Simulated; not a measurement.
# RbBr (Fm-3m): heat capacity C_V against temperature, fitted and tested on a withheld row

The database entry behind the starting cell differs from later determinations by our own check (about 0.5 % short), so it need not match the best structure at ambient conditions.

System: RbBr (Fm-3m), 1 Rb and 1 Br in the cell. Cell as run: a = 4.962, b = 4.962, c = 4.962 Å, angles 60.0, 60.0, 60.0°, 2 atoms. From the study “RbBr (Fm-3m): from the cell to its phonons”.

Method: DFT PBE, scalar-relativistic, plane waves, PAW. Settings shared by all rows: cutoff 420 eV, 8×8×8 k-mesh, 4×4×4 q-mesh, fixed occupations. Without the field, the optical modes at Γ form one degenerate level at 76 cm⁻¹. With the macroscopic field of the longitudinal modes the top of the zone-centre spectrum lies at 116 cm⁻¹, against 76 cm⁻¹ without it. These are harmonic frequencies at zero temperature: anharmonic shifts, linewidths and thermal expansion are left out.

Harmonic thermodynamic functions per atom, from the density of states. Interpolated from a 4×4×4 q mesh.

Results; the value marked ? is withheld:

```tsv
temperature (K)	heat capacity C_V (J/mol-atom/K)
0	0.00
50	18.84
100	?
200	24.48
300	24.73
400	24.82
500	24.86
600	24.89
700	24.90
800	24.91
900	24.92
1000	24.92
```

Choose a law, fit it, and give the withheld heat capacity C_V (temperature = 100 K).

**Law.** At high temperature the harmonic heat capacity approaches 3R as C_V = 3R (1 − Θ²/20T² + b/T⁴), a parabola in 1/T², with Θ the second-moment Debye temperature. Only rows above 0.85 × 3R are used. In symbols, C_V = c0 + c1 w + c2 w², w = 10⁴/T², with heat capacity C_V in J/mol-atom/K.

**Fit.** Least squares on 9 rows gives c0 = 24.9411, c1 = -1.9612 and c2 = 0.46957.

```tsv
temperature (K)	w	computed	fit	computed − fit
200	0.25	24.48	24.480	0.000
300	0.11111	24.73	24.729	0.001
400	0.0625	24.82	24.820	0.000
500	0.04	24.86	24.863	-0.003
600	0.027778	24.89	24.887	0.003
700	0.020408	24.90	24.901	-0.001
800	0.015625	24.91	24.911	-0.001
900	0.012346	24.92	24.917	0.003
1000	0.01	24.92	24.922	-0.002
```

The intercept, 24.94, stands against 3R = 24.94 J/(mol K). From the linear term, Θ = √(−20 × 10⁴ c1 / c0) = 125 K.

**Prediction.** At temperature = 100 K, w = 1, so the law predicts 23.449 J/mol-atom/K. The computed value is 23.16 J/mol-atom/K, 0.289 below the prediction (1.2 % of it). The row lies beyond the fitted rows, so this is an extrapolation. The miss is 150 times the rms residual of the fit, 0.002.

So the prediction fails: the law follows the fitted rows but not this one.

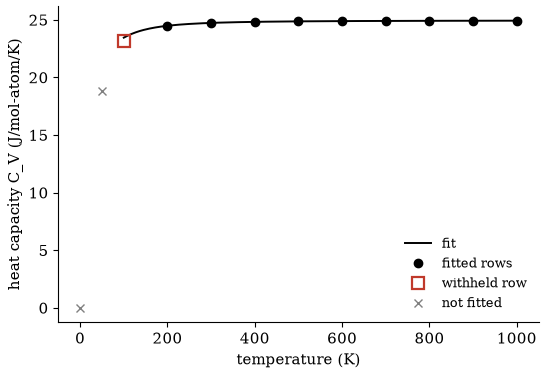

The rows, the fitted law and the withheld row.

Cost of the run (DFPT phonons, PBE, RbBr, 2 atoms, k-mesh 8×8×8, cutoff 420 eV, q-mesh 4×4×4): 81 s of wall time on 4 threads of Arm Neoverse V2, shared host.

[Logs are printed without paths, hosts, clocks, repeated set-up lines and the standing remarks that a program may print on its own settings, such as how far it seeks lower states.]

[Hosts, paths, dates, database ids (printed as entryN), source tags and the programs' standing remarks are cut or masked in the printed files.]
